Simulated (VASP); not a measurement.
# Sr (Strontium) under strain

Aim: follow the pressure of Sr (Strontium) through compression, expansion and shear. All runs use PBE. Left out of this account: 1 further run (self-consistent run: a reference on another mesh). The start is a cell from a database of measured crystal structures.

Calculated with VASP 6.6.1; PBE; plane waves and PAW (Sr_sv).

### 1. Starting point

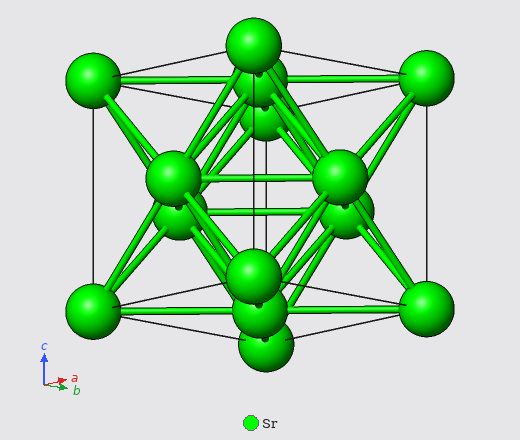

Start, viewed from a free direction; strontium green. This picture shows the conventional cell, with its axes. Some periodic images of atoms are drawn too.

### 2. Bands, cell as listed

Levels along the symmetry lines show where the bands peak and cross; KPOINTS_OPT computes them in the converged potential. PBE, the usual starting point, adds the gradient of the density.

File INCAR:

```
SYSTEM = Sr
PREC = Accurate
ENCUT = 400
EDIFF = 1E-06
NELM = 100
ISMEAR = -1
SIGMA = 0.05
LREAL = .FALSE.
ALGO = Normal
GGA = PE
NBANDS = 16
LORBIT = 11
LWAVE = .FALSE.
LCHARG = .FALSE.
KPAR = 2
```

File POSCAR:

```
Sr
1.0
    0.0000000000      3.0423500000      3.0423500000
    3.0423500000      0.0000000000      3.0423500000
    3.0423500000      3.0423500000      0.0000000000
Sr
1
Direct
    0.0000000000      0.0000000000      0.0000000000
```

File KPOINTS:

```
Automatic mesh
0
Gamma
11 11 11
0 0 0
```

File KPOINTS_OPT:

```
Line mode
16
Line-mode
Reciprocal
  0.00000000   0.00000000   0.00000000 GAMMA
  0.50000000   0.00000000   0.50000000 X

  0.50000000   0.00000000   0.50000000 X
  0.50000000   0.25000000   0.75000000 W

  0.50000000   0.25000000   0.75000000 W
  0.37500000   0.37500000   0.75000000 K

  0.37500000   0.37500000   0.75000000 K
  0.00000000   0.00000000   0.00000000 GAMMA

  0.00000000   0.00000000   0.00000000 GAMMA
  0.50000000   0.50000000   0.50000000 L

  0.50000000   0.50000000   0.50000000 L
  0.62500000   0.25000000   0.62500000 U

  0.62500000   0.25000000   0.62500000 U
  0.50000000   0.25000000   0.75000000 W

  0.50000000   0.25000000   0.75000000 W
  0.50000000   0.50000000   0.50000000 L

  0.50000000   0.50000000   0.50000000 L
  0.37500000   0.37500000   0.75000000 K

  0.62500000   0.25000000   0.62500000 U
  0.50000000   0.00000000   0.50000000 X
```

The projector-augmented-wave data sets are Sr_sv (PBE family, release 64).

On the command line:

```bash
$ mpirun -np 2 vasp_std
```

The program printed:

```text
[banner, memory and clock lines left out]
running    2 mpi-ranks, on    1 nodes
 distrk:  each k-point on    1 cores,    2 groups
 distr:  one band on    1 cores,    1 groups

 POSCAR found type information on POSCAR Sr
 POSCAR found :  1 types and       1 ions
 LDA part: xc-table for (Slater+PW92), standard interpolation
 POSCAR, INCAR and KPOINTS ok, starting setup
 FFT: planning ... GRIDC
 FFT: planning ... GRID_SOFT
 FFT: planning ... GRID
 WAVECAR not read
 entering main loop
       N       E                     dE             d eps       ncg     rms          rms(c)
DAV:   1     0.299598912918E+02    0.29960E+02   -0.39007E+03  1792   0.437E+02
DAV:   2    -0.439905481666E+00   -0.30400E+02   -0.29591E+02  2392   0.110E+02
DAV:   3    -0.160545223427E+01   -0.11655E+01   -0.11582E+01  2416   0.152E+01
DAV:   4    -0.163989044232E+01   -0.34438E-01   -0.34419E-01  2432   0.203E+00
DAV:   5    -0.164037049932E+01   -0.48006E-03   -0.48005E-03  2496   0.187E-01    0.111E+01
DAV:   6    -0.164114546060E+01   -0.77496E-03   -0.63910E-03  2240   0.606E-01    0.626E+00
DAV:   7    -0.164179198246E+01   -0.64652E-03   -0.10856E-02  2024   0.780E-01    0.277E-01
DAV:   8    -0.164175588222E+01    0.36100E-04   -0.99427E-04  2800   0.143E-01    0.556E-02
DAV:   9    -0.164177391618E+01   -0.18034E-04   -0.11966E-05  2000   0.224E-02    0.254E-02
DAV:  10    -0.164178815560E+01   -0.14239E-04   -0.42982E-06  2440   0.114E-02    0.307E-03
DAV:  11    -0.164178752959E+01    0.62601E-06   -0.19877E-07  1152   0.250E-03
   1 F= -.16417875E+01 E0= -.16363162E+01  d E =-.109426E-01
 Start KPOINTS_OPT (optional k-point list driver)
k-point batch [1-56\160]
       N       E                     dE             ncg
DAV:   1    -0.792711651195E+04   -0.22294E+05     1792
DAV:   2    -0.956443040154E+04   -0.16373E+04     2464
DAV:   3    -0.962271926151E+04   -0.58289E+02     2456
DAV:   4    -0.962368536295E+04   -0.96610E+00     2288
DAV:   5    -0.962369963039E+04   -0.14267E-01     2432
DAV:   6    -0.962369986218E+04   -0.23178E-03     2200
DAV:   7    -0.962369986749E+04   -0.53158E-05     1640
DAV:   8    -0.962369986764E+04   -0.14753E-06     1384
[...]
k-point batch [113-160\160]
       N       E                     dE             ncg
DAV:   1    -0.441183458027E+04   -0.20424E+05     1544
DAV:   2    -0.581743086008E+04   -0.14056E+04     2104
DAV:   3    -0.586847044652E+04   -0.51040E+02     2080
DAV:   4    -0.586973074734E+04   -0.12603E+01     2056
DAV:   5    -0.586977328335E+04   -0.42536E-01     2088
DAV:   6    -0.586977444167E+04   -0.11583E-02     1984
DAV:   7    -0.586977448274E+04   -0.41074E-04     1584
DAV:   8    -0.586977448418E+04   -0.14347E-05     1472
DAV:   9    -0.586977448424E+04   -0.59247E-07     1248
```

Run time: 74 s. Hardware: 2 MPI ranks of AMD EPYC 7R43, shared host; peak memory 0.29 GiB.

Lines that name or quote the potential files are left out of all logs, and their timing lines are given in words.

Parts of OUTCAR (step 2):

```text
ion  position               nearest neighbor table
   1  0.000  0.000  0.000-

  LATTYP: Found a face centered cubic cell.
 ALAT       =     6.0847000000

 Subroutine GETGRP returns: Found 48 space group operations
 (whereof 48 operations were pure point group operations)

The static configuration has the point symmetry O_h .

 Found     56 irreducible k-points:

   k-points           NKPTS =     56   k-points in BZ     NKDIM =     56   number of bands    NBANDS=     16

   dimension x,y,z NGX =    28 NGY =   28 NGZ =   28
   dimension x,y,z NGXF=    56 NGYF=   56 NGZF=   56

   ENCUT  =  400.0 eV  29.40 Ry    5.42 a.u.   7.02  7.02  7.02*2*pi/ulx,y,z

   NELECT =      10.0000    total number of electrons

 k-points in reciprocal lattice and weights: Automatic mesh
   0.00000000  0.00000000  0.00000000       0.001
   0.09090909  0.00000000  0.00000000       0.006
   0.18181818  0.00000000  0.00000000       0.006
   0.27272727  0.00000000  0.00000000       0.006
   0.36363636  0.00000000  0.00000000       0.006
   0.45454545  0.00000000  0.00000000       0.006
   0.09090909  0.09090909  0.00000000       0.005
   0.18181818  0.09090909  0.00000000       0.018
   0.27272727  0.09090909  0.00000000       0.018
[...]
-0.36363636  0.45454545  0.18181818       0.018
  -0.27272727  0.45454545  0.18181818       0.018

 average (electrostatic) potential at core
       1 -41.1569

 E-fermi :   1.5027

 k-point     1 :       0.0000    0.0000    0.0000
  band No.  band energies     occupation
      1     -35.1661      2.00000
      2     -17.0558      2.00000
      3     -17.0558      2.00000
      4     -17.0558      2.00000
      5      -2.1077      2.00000
      6       3.8193      0.00000
      7       3.8193      0.00000
      8       3.8193      0.00000
      9       5.2475      0.00000
     10       5.2475      0.00000
    ...

 k-point     2 :       0.0909    0.0000    0.0000
  band No.  band energies     occupation
      1     -35.1651      2.00000
      2     -17.0705      2.00000
      3     -17.0578      2.00000
      4     -17.0578      2.00000
      5      -1.9778      2.00000
      6       3.6184      0.00000
      7       3.8798      0.00000
      8       3.8798      0.00000
      9       5.1681      0.00000
     10       5.1681      0.00000
    ...

 k-point     3 :       0.1818    0.0000    0.0000
  band No.  band energies     occupation
      1     -35.1625      2.00000
      2     -17.1093      2.00000
      3     -17.0631      2.00000
      4     -17.0631      2.00000
      5      -1.6022      2.00000
      6       3.1547      0.00000
      7       3.9829      0.00000
      8       3.9829      0.00000
      9       5.0803      0.00000
     10       5.0803      0.00000
    ...

  Total       -0.1110106     -0.1110106     -0.1110106      0.0000000      0.0000000     -0.0000000
  in kB       -3.1580399     -3.1580399     -3.1580399      0.0000000      0.0000000     -0.0000000
  external PRESSURE =      -3.1580399 kB  Pullay stress =       0.0000000 kB

  energy-cutoff  :      400.00
  volume of cell :       56.32
      direct lattice vectors                 reciprocal lattice vectors
     0.000000000  3.042350000  3.042350000    -0.164346640  0.164346640  0.164346640
     3.042350000  0.000000000  3.042350000     0.164346640 -0.164346640  0.164346640
     3.042350000  3.042350000  0.000000000     0.164346640  0.164346640 -0.164346640

 POSITION                                       TOTAL-FORCE (eV/Angst)
 -----------------------------------------------------------------------------------
      0.00000      0.00000      0.00000        -0.000000     -0.000000      0.000000
 -----------------------------------------------------------------------------------
    total drift:                               -0.000000     -0.000000     -0.000000

  FREE ENERGIE OF THE ION-ELECTRON SYSTEM (eV)
  ---------------------------------------------------
  free  energy   TOTEN  =        -1.6417875296 eV

  energy  without entropy=       -1.6308449657  energy(sigma->0) =       -1.63631625

 total charge
# of ion       s       p       d       tot
------------------------------------------
    1        2.063   5.708   0.126   7.897

[... 3 further parts left out ...]
```

The k-mesh is coarse for a metal.

This step gave:

| Property | Result |
| --- | --- |
| SCF cycles | 11 |
| electrons | 10 |
| bands | 16 |
| irreducible k-points | 56 |
| symmetry operations | 48 |
| free energy (TOTEN) | -1.642 eV |
| energy at zero smearing | -1.636 eV |
| Fermi energy | 1.503 eV |
| pressure | -0.3158 GPa |
| metallic | yes |

Electronic bands along the path, in eV, zero at the Fermi level; # counts the bands kept:

```
    point     #1    #2    #3    #4    #5
        Γ  -3.61  2.32  2.32  2.32  3.74
        X  -0.62  0.36  1.00  4.76  5.05
        W   0.08  0.62  0.62  2.19  5.06
        K  -0.08  0.23  0.81  3.36  3.77
        Γ  -3.61  2.32  2.32  2.32  3.74
        L  -1.11  0.04  2.16  2.16  4.76
        U  -0.08  0.23  0.81  3.36  3.77
        W   0.08  0.62  0.62  2.19  5.06
        L  -1.11  0.04  2.16  2.16  4.76
        K  -0.08  0.23  0.81  3.36  3.77
jump to U  -0.08  0.23  0.81  3.36  3.77
        X  -0.62  0.36  1.00  4.76  5.05
```

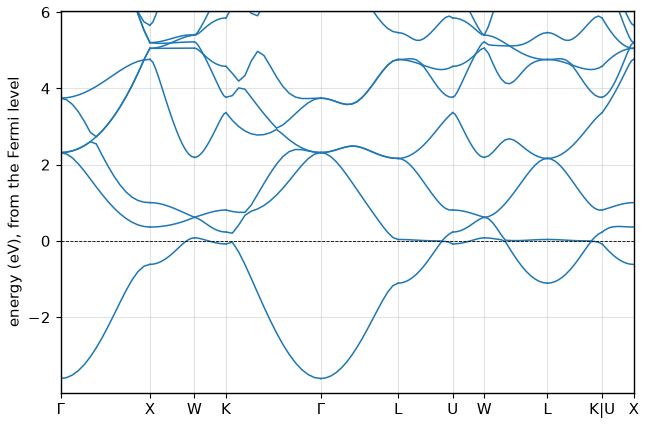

Electronic bands along the path.

There is no gap at this level.

Of the bands kept, 2 cross the Fermi level on this path.

### 3. Bands, volume times 1.04

The cell is expanded evenly, with fractional positions held.

INCAR is that of step 2.

File POSCAR:

```
Sr
1.0
    0.0000000000      3.0823855122      3.0823855122
    3.0823855122      0.0000000000      3.0823855122
    3.0823855122      3.0823855122      0.0000000000
Sr
1
Direct
    0.0000000000      0.0000000000      0.0000000000
```

KPOINTS is that of step 2.

KPOINTS_OPT is that of step 2.

On the command line:

```bash
$ mpirun -np 2 vasp_std
```

The program printed:

```text
[... set-up lines as in an earlier step ...]
 entering main loop
       N       E                     dE             d eps       ncg     rms          rms(c)
DAV:   1     0.275334179320E+02    0.27533E+02   -0.38817E+03  1808   0.437E+02
DAV:   2    -0.485462774153E+00   -0.28019E+02   -0.27317E+02  2416   0.107E+02
DAV:   3    -0.161087621555E+01   -0.11254E+01   -0.11173E+01  2472   0.145E+01
DAV:   4    -0.163159175535E+01   -0.20716E-01   -0.20701E-01  2384   0.167E+00
DAV:   5    -0.163190003255E+01   -0.30828E-03   -0.30827E-03  2464   0.158E-01    0.108E+01
DAV:   6    -0.163372358204E+01   -0.18235E-02   -0.65873E-03  2152   0.611E-01    0.608E+00
DAV:   7    -0.163483068815E+01   -0.11071E-02   -0.11160E-02  2016   0.791E-01    0.282E-01
DAV:   8    -0.163480423531E+01    0.26453E-04   -0.10375E-03  2744   0.147E-01    0.547E-02
DAV:   9    -0.163482701305E+01   -0.22778E-04   -0.16781E-05  2000   0.243E-02    0.250E-02
DAV:  10    -0.163483797960E+01   -0.10967E-04   -0.50122E-06  2520   0.116E-02    0.283E-03
DAV:  11    -0.163483766292E+01    0.31668E-06   -0.22621E-07  1184   0.254E-03
   1 F= -.16348377E+01 E0= -.16290568E+01  d E =-.115618E-01
 Start KPOINTS_OPT (optional k-point list driver)
k-point batch [1-56\160]
       N       E                     dE             ncg
DAV:   1    -0.803125501651E+04   -0.21939E+05     1800
DAV:   2    -0.966372821799E+04   -0.16325E+04     2472
DAV:   3    -0.972614214951E+04   -0.62414E+02     2456
DAV:   4    -0.972720085095E+04   -0.10587E+01     2224
DAV:   5    -0.972721261434E+04   -0.11763E-01     2432
DAV:   6    -0.972721271978E+04   -0.10544E-03     2248
DAV:   7    -0.972721272243E+04   -0.26518E-05     1712
DAV:   8    -0.972721272253E+04   -0.10221E-06     1312
[...]
k-point batch [113-160\160]
       N       E                     dE             ncg
DAV:   1    -0.449422216525E+04   -0.20363E+05     1544
DAV:   2    -0.592478889628E+04   -0.14306E+04     2136
DAV:   3    -0.597417259314E+04   -0.49384E+02     2032
DAV:   4    -0.597558011728E+04   -0.14075E+01     2168
DAV:   5    -0.597559411087E+04   -0.13994E-01     2040
DAV:   6    -0.597559424300E+04   -0.13213E-03     2096
DAV:   7    -0.597559424562E+04   -0.26159E-05     1520
DAV:   8    -0.597559424570E+04   -0.85651E-07     1376
```

Run time: 72 s. Hardware: 2 MPI ranks; peak memory 0.3 GiB; 2.3 min of CPU time.

From OUTCAR (step 3):

```text
  LATTYP: Found a face centered cubic cell.
 ALAT       =     6.1647710244

The static configuration has the point symmetry O_h .

 Found     56 irreducible k-points:

   ENCUT  =  400.0 eV  29.40 Ry    5.42 a.u.   7.11  7.11  7.11*2*pi/ulx,y,z

   NELECT =      10.0000    total number of electrons

 E-fermi :   1.3666

 k-point     1 :       0.0000    0.0000    0.0000
  band No.  band energies     occupation
      1     -35.3750      2.00000
      2     -17.2698      2.00000
      3     -17.2698      2.00000
      4     -17.2698      2.00000
      5      -2.1766      2.00000
      6       3.6459      0.00000
      7       3.6459      0.00000
      8       3.6459      0.00000
      9       5.0141      0.00000
     10       5.0141      0.00000
    ...

 k-point     2 :       0.0909    0.0000    0.0000
  band No.  band energies     occupation
      1     -35.3742      2.00000
      2     -17.2824      2.00000
      3     -17.2716      2.00000
      4     -17.2716      2.00000
      5      -2.0514      2.00000
      6       3.4524      0.00000
      7       3.7039      0.00000
      8       3.7039      0.00000
      9       4.9392      0.00000
     10       4.9392      0.00000
    ...

  Total       -0.2577620     -0.2577620     -0.2577620      0.0000000      0.0000000     -0.0000000
  in kB       -7.0508047     -7.0508047     -7.0508047      0.0000000      0.0000000     -0.0000000
  external PRESSURE =      -7.0508047 kB  Pullay stress =       0.0000000 kB

  energy-cutoff  :      400.00
  volume of cell :       58.57
      direct lattice vectors                 reciprocal lattice vectors
     0.000000000  3.082385512  3.082385512    -0.162212026  0.162212026  0.162212026
     3.082385512  0.000000000  3.082385512     0.162212026 -0.162212026  0.162212026
     3.082385512  3.082385512  0.000000000     0.162212026  0.162212026 -0.162212026

 POSITION                                       TOTAL-FORCE (eV/Angst)
 -----------------------------------------------------------------------------------
      0.00000      0.00000      0.00000         0.000000      0.000000      0.000000
 -----------------------------------------------------------------------------------
    total drift:                               -0.000000     -0.000000     -0.000000

  FREE ENERGIE OF THE ION-ELECTRON SYSTEM (eV)
  ---------------------------------------------------
  free  energy   TOTEN  =        -1.6348376629 eV

  energy  without entropy=       -1.6232758725  energy(sigma->0) =       -1.62905677

 total charge
# of ion       s       p       d       tot
------------------------------------------
    1        2.062   5.708   0.118   7.888

[... 5 parts as in an earlier step ...]

[... 5 further parts left out ...]
```

This step gave:

- free energy (TOTEN): -1.635 eV
- energy at zero smearing: -1.629 eV
- Fermi energy: 1.367 eV
- pressure: -0.7051 GPa

Electronic bands along the path, in eV, zero at the Fermi level; # counts the bands kept:

```
    point     #1    #2    #3    #4    #5
        Γ  -3.54  2.28  2.28  2.28  3.65
        X  -0.57  0.40  0.93  4.62  4.89
        W   0.11  0.61  0.61  2.10  4.90
        K  -0.05  0.24  0.77  3.28  3.61
        Γ  -3.54  2.28  2.28  2.28  3.65
        L  -1.08  0.00  2.13  2.13  4.61
        U  -0.05  0.24  0.77  3.28  3.61
        W   0.11  0.61  0.61  2.10  4.90
        L  -1.08  0.00  2.13  2.13  4.61
        K  -0.05  0.24  0.77  3.28  3.61
jump to U  -0.05  0.24  0.77  3.28  3.61
        X  -0.57  0.40  0.93  4.62  4.89
```

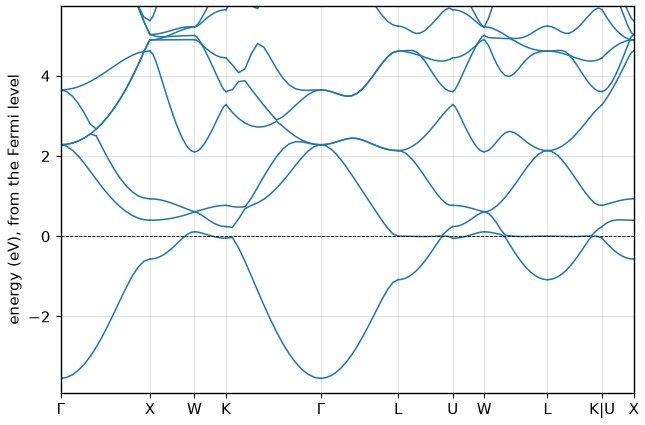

Electronic bands along the path.

 The pressure is -0.71 GPa.

For the pressure, step 2 gave -0.316 GPa; this run, with cell volume +4.0 %, gives -0.705 GPa.

(Part 1 of 3 ends here.)

[Lines on the potential files, build, host, timing and source positions are cut from VASP's logs without a mark.]

[Logs are printed without paths, hosts, clocks, repeated set-up lines and the standing remarks that a program may print on its own settings, such as how far it seeks lower states.]

[Hosts, paths, dates, database ids (printed as entryN), source tags and the programs' standing remarks are cut or masked in the printed files.]

[A measured line is paired with the nearest computed mode of its activity, which favours agreement.]

[In band tables of VASP the shares of atoms and orbitals are scaled to a sum of 1 inside the atoms' spheres.]
